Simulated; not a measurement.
**Formation energy and levels of the self-interstitial H_i (6-fold void) in AlH3 (Fd-3m)**

Aim: at which Fermi levels does H_i (6-fold void) in AlH3 (Fd-3m) change its charge? The model is a cell of 64 host atoms with 1 H put in.

Main program and level: unnamed code; place-levels on PBEsol runs: charge-transition levels and formation energies with image-charge correction and potential alignment at the atomic sites.

### Step 1. The structure

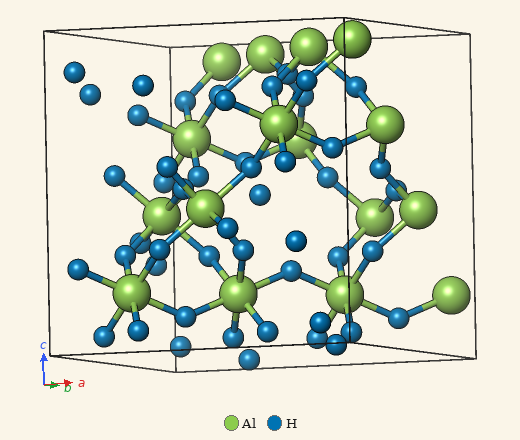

The cell as given, slightly off an axis (aluminium green, hydrogen blue). Bonds to atoms that aren't drawn are left out.

The cell holds 65 atoms: 16 Al and 49 H. Cell: a = 9.021 Å, b = 9.021 Å, c = 9.021 Å, α = 90.0°, β = 90.0°, γ = 90.0°. It derives from AlH3 (space group Fd-3m). Nearest the centre at fractional (0.930, 0.930, 0.930): H65 at 0.00 Å, H30 at 2.29 Å, H39 at 2.29 Å, H21 at 2.29 Å, H52 at 2.30 Å, H60 at 2.30 Å, H44 at 2.30 Å, Al4 at 2.84 Å.

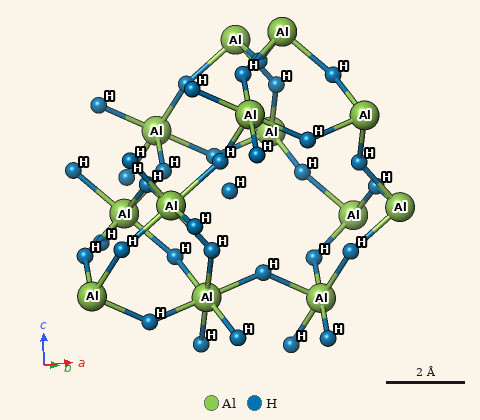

The atoms within 5 Å of the centre.

Known beforehand: the electronic dielectric constant, 3.61, and the static one, 7.73, from a response run on this crystal (DFPT, PBEsol) at that run's own cell.

The cell's shortest repeat is 9.0 Å.

### Step 2. Charge states

Levels follow from differences of total energies between charge states, each relaxed by itself.

Random displacements of about 0.05 Å break the site symmetry at the start, so that the relaxation can reach a distorted minimum if there is one. Forces are taken at one point at (¼, ¼, ¼). The cell holds 1 electron more than the neutral one, with a uniform background that keeps it neutral on the whole.

The sampling was tested on the host first: at the k-points planned (1x1x1 shifted 0.25 0.25 0.25) its energy lies 0.000 eV an atom from the dense-mesh value, under the bound of 0.02 eV set for this test; that bounds the host's error, not the defect's.

One state's input; the others differ in charge, spin, start and seed, and in occupations where the table says so.

The input, qm1.relax/input.yaml:

```yaml
crystal:
  lattice:
    - [9.02102757, 0.0, 0.0]
    - [0.0, 9.02102757, 0.0]
    - [0.0, 0.0, 9.02102757]
  atoms:
    - { symbol: Al, position: [0.125, 0.375, 0.875] }
    - { symbol: Al, position: [0.125, 0.875, 0.375] }
    - { symbol: Al, position: [0.625, 0.375, 0.375] }
    - { symbol: Al, position: [0.625, 0.875, 0.875] }
    - { symbol: Al, position: [0.375, 0.125, 0.875] }
    - { symbol: Al, position: [0.375, 0.625, 0.375] }
    - { symbol: Al, position: [0.875, 0.125, 0.375] }
    - { symbol: Al, position: [0.875, 0.625, 0.875] }
    - { symbol: Al, position: [0.375, 0.375, 0.625] }
    - { symbol: Al, position: [0.375, 0.875, 0.125] }
    - { symbol: Al, position: [0.875, 0.375, 0.125] }
    - { symbol: Al, position: [0.875, 0.875, 0.625] }
    - { symbol: Al, position: [0.125, 0.125, 0.625] }
    - { symbol: Al, position: [0.125, 0.625, 0.125] }
    - { symbol: Al, position: [0.625, 0.125, 0.125] }
    - { symbol: Al, position: [0.625, 0.625, 0.625] }
    - { symbol: H, position: [0.0, 0.0, 0.30329928] }
    - { symbol: H, position: [0.0, 0.5, 0.80329928] }
    - { symbol: H, position: [0.5, 0.0, 0.80329928] }
    - { symbol: H, position: [0.5, 0.5, 0.30329928] }
    - { symbol: H, position: [0.0, 0.0, 0.69670072] }
    - { symbol: H, position: [0.0, 0.5, 0.19670072] }
    - { symbol: H, position: [0.5, 0.0, 0.19670072] }
    - { symbol: H, position: [0.5, 0.5, 0.69670072] }
    - { symbol: H, position: [0.0, 0.30329928, 0.0] }
    - { symbol: H, position: [0.0, 0.80329928, 0.5] }
    - { symbol: H, position: [0.5, 0.30329928, 0.5] }
    - { symbol: H, position: [0.5, 0.80329928, 0.0] }
    - { symbol: H, position: [0.0, 0.19670072, 0.5] }
    - { symbol: H, position: [0.0, 0.69670072, 0.0] }
    - { symbol: H, position: [0.5, 0.19670072, 0.0] }
    - { symbol: H, position: [0.5, 0.69670072, 0.5] }
    - { symbol: H, position: [0.30329928, 0.0, 0.0] }
    - { symbol: H, position: [0.30329928, 0.5, 0.5] }
    - { symbol: H, position: [0.80329928, 0.0, 0.5] }
    - { symbol: H, position: [0.80329928, 0.5, 0.0] }
    - { symbol: H, position: [0.19670072, 0.0, 0.5] }
    - { symbol: H, position: [0.19670072, 0.5, 0.0] }
    - { symbol: H, position: [0.69670072, 0.0, 0.0] }
    - { symbol: H, position: [0.69670072, 0.5, 0.5] }
    - { symbol: H, position: [0.25, 0.25, 0.94670072] }
    - { symbol: H, position: [0.25, 0.75, 0.44670072] }
    - { symbol: H, position: [0.75, 0.25, 0.44670072] }
    - { symbol: H, position: [0.75, 0.75, 0.94670072] }
    - { symbol: H, position: [0.25, 0.25, 0.55329928] }
    - { symbol: H, position: [0.25, 0.75, 0.05329928] }
[... 10 lines left out ...]
    - { symbol: H, position: [0.44670072, 0.25, 0.75] }
    - { symbol: H, position: [0.44670072, 0.75, 0.25] }
    - { symbol: H, position: [0.94670072, 0.25, 0.25] }
    - { symbol: H, position: [0.94670072, 0.75, 0.75] }
    - { symbol: H, position: [0.05329928, 0.25, 0.75] }
    - { symbol: H, position: [0.05329928, 0.75, 0.25] }
    - { symbol: H, position: [0.55329928, 0.25, 0.25] }
    - { symbol: H, position: [0.55329928, 0.75, 0.75] }
  supercell: [1, 1, 1]
  defects:
    - { interstitial: { symbol: H, position: [0.93009, 0.93009, 0.93009] } }
total_charge: -1
basis:
  ecutwfc: 420
  xc_grid: 2
hamiltonian:
  xc: pbesol
kpoints:
  mp_grid: { grid: [1, 1, 1], shift: [0.25, 0.25, 0.25] }
scf:
  occupations: { method: fixed }
  max_iter: 60
output:
  forces: true
  charged_corrections: { epsilon: 3.61, static_epsilon: 7.73 }
relax:
  f_tol: 0.02
  max_steps: 80
  random_displacement: { amplitude: 0.05, seed: 6831 }
checkpoint:
  write: "../qm1.relax.run"
  compress: false
  write_wavefunctions: true
  write_every: 100000
```

Run with:

```
dft run input.yaml --threads 4 --pin off --max-ram 7536MiB --backend cpu --events-out ev --progress --plain --runs-dir out
```

Defect states can disperse in a cell of this size, so the energy is taken again at a 2×2×2 shifted mesh, on the relaxed structure.

The run of this state that the levels use, under PBEsol:

The input, qm1.point/input.yaml:

```yaml
crystal:
  checkpoint: "../qm1.relax.run"
  host: checkpoint
total_charge: -1
basis:
  ecutwfc: 420
  xc_grid: 2
hamiltonian:
  xc: pbesol
kpoints:
  mp_grid: { grid: [2, 2, 2], shift: [0.5, 0.5, 0.5] }
scf:
  occupations: { method: fermi_dirac, width: 0.01 }
  max_iter: 60
output:
  forces: true
  eigenvalues: true
  charged_corrections:
    epsilon: 3.61
    static_epsilon: 7.73
    defect_position: [0.93009, 0.93009, 0.93009]
  eigenstates: { localisation: true }
  populations: true
  band_densities: [{ bands: [v1, v1] }, { bands: [c1, c1] }]
  write_density: true
  write_potential: true
  volumetric_format: npy
checkpoint:
  read: "../qm1.relax.run"
  write: "../qm1.point.run"
  compress: false
  write_wavefunctions: false
  write_every: 100000
```

Relaxations under PBEsol at one point at (¼, ¼, ¼); times on 4 threads of Arm Neoverse V1, shared host:

```tsv
charge	moment (μB)	occupations	outcome	steps	largest displacement against the far atoms (Å)	time
−1	0	fixed	converged	11	1.23	28 s
0	1	fixed	converged	7	0.31	40 s
+1	0	fixed	not converged	-	-	11 s
+1	0	fermi-dirac	converged	37	2.12	89 s
+1	2	fixed	converged	9	0.41	56 s
```

Single points under PBEsol at a 2×2×2 shifted mesh; times on 4 threads of Arm Neoverse V1, shared host:

```tsv
charge	moment (μB)	occupations	outcome	time
−1	0	fermi-dirac	converged	20 s
0	1	fermi-dirac	converged	49 s
+1	0	fermi-dirac	converged	19 s
+1	2	fermi-dirac	converged	49 s
```

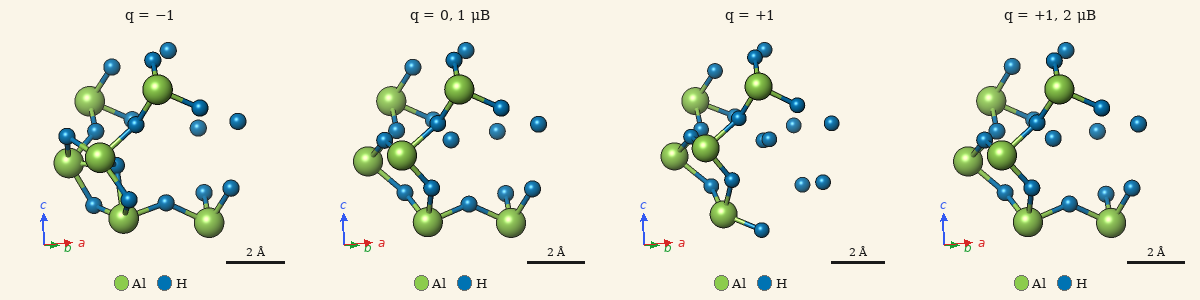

The structures near the centre after relaxation with PBEsol, by charge. Bonds to atoms that aren't drawn are left out.

Distances (Å) from H65 to the nearest atoms after relaxation with PBEsol:

```tsv
charge	moment (μB)	1.	2.	3.	4.	5.	6.
−1	0	Al 1.87	Al 1.87	Al 1.89	H 2.10	H 2.10	H 2.11
0	1	H 2.36	H 2.36	H 2.37	H 2.55	H 2.55	H 2.55
+1	0	H 0.76	H 2.55	H 2.55	H 2.65	H 2.66	H 2.93
+1	2	H 2.40	H 2.40	H 2.40	H 2.63	H 2.63	H 2.63
```

### Step 3. Levels against the band edges, PBEsol

A charged cell interacts with its images and the background, and its potential has another zero than the host's. place-levels removes the first by a point-charge model, screened by the static dielectric constant since the ions have relaxed around the charge, and the second by comparing potentials at atoms far from the defect.

The host is a run of the defect-free crystal in the same cutoffs, grids and k-points, so that basis and sampling errors cancel in part in the differences. Its band edges come from a run of the primitive cell that searches the zone for them. Chemical potentials are energies per atom of H (H2 molecule), run with the same functional and cutoff.

The input, levels.point.yaml:

```yaml
host:
  run: host.point.run
  levels_from: { run: edges.point.run }
states: [qm1.point.run, q0_M1.point.run, qp1.point.run, qp1_M2.point.run]
geometry_from:
  qm1.point.run: qm1.relax.run
  q0_M1.point.run: q0_M1.relax.run
  qp1.point.run: qp1.relax_smeared.run
  qp1_M2.point.run: qp1_M2.relax.run
  host.point.run: host.relax.run
chemical_potentials:
  H:
    energy: -15.609288
    dataset: "<sha256 of the dataset>"
epsilon: 3.61
static_epsilon: 7.73
vertical:
  - { from: qm1.point.run, to: qm1.point_neutral.run }
  - { from: qp1.point.run, to: qp1.point_neutral.run }
  - { from: qp1_M2.point.run, to: qp1_M2.point_neutral.run }
```

Run with:

```
dft place-levels levels.point.yaml -- --threads 4 --pin off --max-ram 7536MiB
```

Numbers of over 12 decimals in the logs are rounded to 6 here.

The log of the run:

```text
[... repeated set-up lines and file paths are left out, and long positions are rounded to six places ...]
(+1/0) 2.746 eV above the valence edge, 0.194 eV under the conduction edge; not on the lower envelope
(0/-1) 1.294 eV above the valence edge, 1.646 eV under the conduction edge; not on the lower envelope
(+1/-1) 2.020 eV above the valence edge, 0.920 eV under the conduction edge: charges between them are lowest nowhere
formation energy of charge +1: -0.508 eV with the Fermi level at the valence edge
formation energy of charge 0: +2.238 eV with the Fermi level at the valence edge
formation energy of charge -1: +3.532 eV with the Fermi level at the valence edge
vertical -1 to 0: no energy, since no alignment is typed
  the change from vertical[0].from (qm1.point.run) to vertical[0].to (qm1.point_neutral.run): by its potential at epsilon 3.61 it stands at 0.831 0.826 0.827, with an rms radius of about 2.7 Å (1.6 1.6 1.6 Å across the planes of the cell's vectors); [...]
vertical +1 to 0: no energy, since no alignment is typed
  the change from vertical[1].from (qp1.point.run) to vertical[1].to (qp1.point_neutral.run): by its potential at epsilon 3.61 it stands at 0.000 1.000 0.639, with an rms radius of about 3.6 Å (2.2 2.0 2.0 Å across the planes of the cell's vectors); [...]
vertical +1 to 0: no energy, since no alignment is typed
  the change from vertical[2].from (qp1_M2.point.run) to vertical[2].to (qp1_M2.point_neutral.run): by its potential at epsilon 3.61 it is spread over the cell along a vector, with an rms radius of about 7.5 Å (4.4 4.4 4.4 Å across the planes of the cell's [...]
  edges by pbesol of host.levels_from (edges.point.run), its mesh sampled to repeats of 38.27 Å (the valence edge +0.476 eV and the conduction edge -0.443 eV from those of the host's own run), gap 2.940 eV; the host is sampled to repeats of 25.52 Å
  the defect's cells are sampled to repeats of 25.52 Å, like sampling
  charge +1: -9159.3960 eV with its correction of +0.154 eV, at epsilon 7.73, aligned at sites: -0.1389 eV, mean over 4 atomic sites at or beyond 4.51 Å from the defect at [0.9301, 0.9301, 0.9301], with +0.000000 for the charge's moments and without [...]
  charge 0: +0.000 eV for its dipole among its images, +0.000 omitted
  charge -1: -9155.6241 eV with its correction of +0.172 eV, at epsilon 7.73, aligned at sites: +0.1206 eV, mean over 4 atomic sites at or beyond 4.51 Å from the defect at [0.9301, 0.9301, 0.9301], with +0.000000 for the charge's moments and without [...]
  charge +1: states[3] (qp1_M2.point.run) stands 3.334 eV higher, with a moment of 2.00 μB against 0.00
  states[3] (qp1_M2.point.run): levels filled in part (TS 0.009 eV): its energy is of no whole electron's
  of states[2] (qp1.point.run): how wide its charge is, is not read beside other atoms or cores, and a band state would take no correction. [...]
  of states[1] (q0_M1.point.run): its alignment with the host at atomic sites is doubtful: the cell is too small to show whether the defect's potential has decayed: take a larger one
  of states[0] (qm1.point.run): it parts from the run at its places by a charge that spreads by about 1.6 Å along one vector (1.6 Å or more is wide), by its potential at epsilon 3.61, taken for that of held ions (one typed too small widens it), where the cell [...]
  of states[3] (qp1_M2.point.run): it parts from the run at its places by a charge that spreads by about 4.4 Å along one vector (1.6 Å or more is wide), by its potential at epsilon 3.61, taken for that of held ions (one typed too small widens it), where the [...]
  of vertical[0].from (qm1.point.run): it parts from the run at its places by a charge that spreads by about 1.6 Å along one vector (1.6 Å or more is wide), by its potential at epsilon 3.61, taken for that of held ions (one typed too small widens it), where [...]
  of vertical[1].from (qp1.point.run): it parts from the run at its places by a charge that spreads by about 2.2 Å along one vector (1.6 Å or more is wide), by its potential at epsilon 3.61, taken for that of held ions (one typed too small widens it), where [...]
  vertical[2].from (qp1_M2.point.run): levels filled in part (TS 0.009 eV): its energy is of no whole electron's
  of vertical[2].from (qp1_M2.point.run): its sublattices stand up to 0.0361 Å off the host's, which by the two runs' forces adds about +0.01 eV to its energy against the host's, and moves the band edges: relax the crystal first, and build the cells on it; [...]
  of vertical[2].to (qp1_M2.point_neutral.run): it set out from the moments of a save, which an earlier run chose (saved_moments_taken)
```

Wall time 0.51 s (4 threads of Arm Neoverse V1, shared host).

Levels between the charges placed, in eV above the valence top:

```tsv
	gap (eV)	(+1/0)	(0/−1)
PBEsol	2.94	2.75	1.29
```

Corrections by state:

```tsv
charge	moment (μB)	image terms and alignment (eV)	band filling (eV)	ε used	over the lowest of its charge, as the program ranks them, band filling apart (eV)
+1	0.0	0.154	-	7.73	0.000
0	1.0	0.000	-	-	0.000
−1	0.0	0.172	-	7.73	0.000
+1	2.0	0.137	-	7.73	3.334
```

The charged structures listed were also run neutral, and place-levels reads from each pair, by the potential or the spins, how wide the charge is by which they differ; that can be the carrier of either run.

```tsv
charge	rms radius (Å)	spread where it is widest against the cell (Å)	wide from (Å)	reading
+1	3.6	2.23	1.56	wide
−1	2.7	1.57	1.56	wide
```

The neutral runs of these pairs need not share the spin of the lowest neutral state, and very wide values only mean spread over the cell.

From the program's caveats on the states, each cut to its opening words:

- charge +1: how wide its charge is, is not read beside other atoms or cores, and a band state would take no correction
- charge +1, 0 (1 μB), −1, +1 (2 μB): its alignment with the host at atomic sites is doubtful: the cell is too small to show whether the defect's potential has decayed: take a larger one
- charge −1: it parts from the run at its places by a charge that spreads by about 1.6 Å along one vector (1.6 Å or more is wide), by its potential at epsilon 3.61, taken [...]
- charge +1 (2 μB): it parts from the run at its places by a charge that spreads by about 4.4 Å along one vector (1.6 Å or more is wide), by its potential at epsilon 3.61, taken [...]
- charge +1 (2 μB): its sublattices stand up to 0.0361 Å off the host's, which by the two runs' forces adds about +0.01 eV to its energy against the host's, and moves the band [...]

Chemical potentials of the elements' reference phases, run alike. Formation energies (elemental references), with the Fermi level at the valence top and at the conduction bottom (gap 2.94 eV):

```tsv
charge	at valence top (eV)	at conduction bottom (eV)	correction included (eV)
+1	-0.51	2.43	0.15
0	2.24	2.24	0.00
−1	3.53	0.59	0.17
```

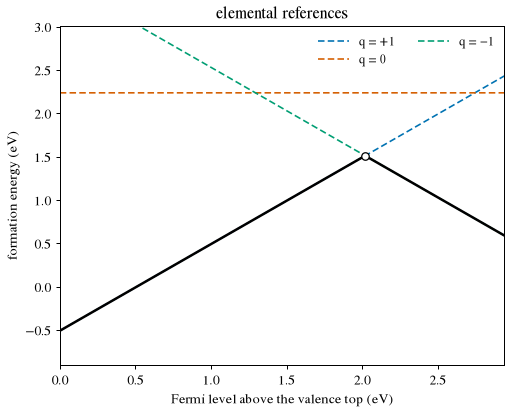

Formation energy against Fermi level; the thick line follows the lowest charge state and circles mark the transition levels.

### Step 4. Results

| Quantity | Value |
| --- | --- |
| gap of the host | 2.94 eV (PBEsol) |
| level (plus 1/0) | 2.75 eV above the valence top, not a change between lowest states |
| level (0/minus 1) | 1.29 eV above the valence top, not a change between lowest states |
| level (plus 1/minus 1) | 2.02 eV above the valence top |
| lowest of the charges placed, just above the valence top (0.02 eV) | +1 |
| lowest of the charges placed, just below the conduction bottom (0.02 eV) | −1 |
| lowest formation energy at mid-gap of the charges run, elemental references | 0.96 eV |
| standing of these levels | doubtful, see below |

What this shows: Of the charges placed (−1, 0 and +1), the lowest changes at 2.02 eV (+1/−1) above the valence top, in a gap of 2.94 eV. A neutral run at a charged structure lies 0.11 eV below the neutral state placed. Unless it holds a band carrier, charge 0 isn't at its lowest here, and with that energy the steps would read (+1/0) 2.63 eV and (0/−1) 1.41 eV, which can change which charges are lowest. (+1/−1) passes over charge 0, which lies 0.73 eV above the two there; a lower structure or spin state of it, if missed, would change that. Charges above +1 and below −1 were not placed, so these runs say nothing of levels that involve them. States placed: +1 at 0 μB and 2 μB; 0 at 1 μB; −1 at 0 μB. Other spin states or structures, where not listed, weren't placed. At charge −1 and +1 the atom put in ends up to 1.2 Å from its starting place, so the name tells the start alone and the levels can join different sites. The program doubts the alignment of potentials for at least one state, a sign that the cell is small. Limits: PBEsol makes the gap too small and tends to spread out bound carriers.

[Logs are printed without paths, hosts, clocks, repeated set-up lines and the standing remarks that a program may print on its own settings, such as how far it seeks lower states.]

[Hosts, paths, dates, database ids (printed as entryN), source tags and the programs' standing remarks are cut or masked in the printed files.]

[Where a table of states has a column of steps, it counts the stored structures, which are thinned; the runs took as many ionic steps or more.]

[A defect's name tells the site on which it was built; relaxed atoms can leave that site.]

[For some hosts the program warned that the k-mesh of the response run may be too coarse for force constants and the static dielectric constant; such warnings are not shown here.]
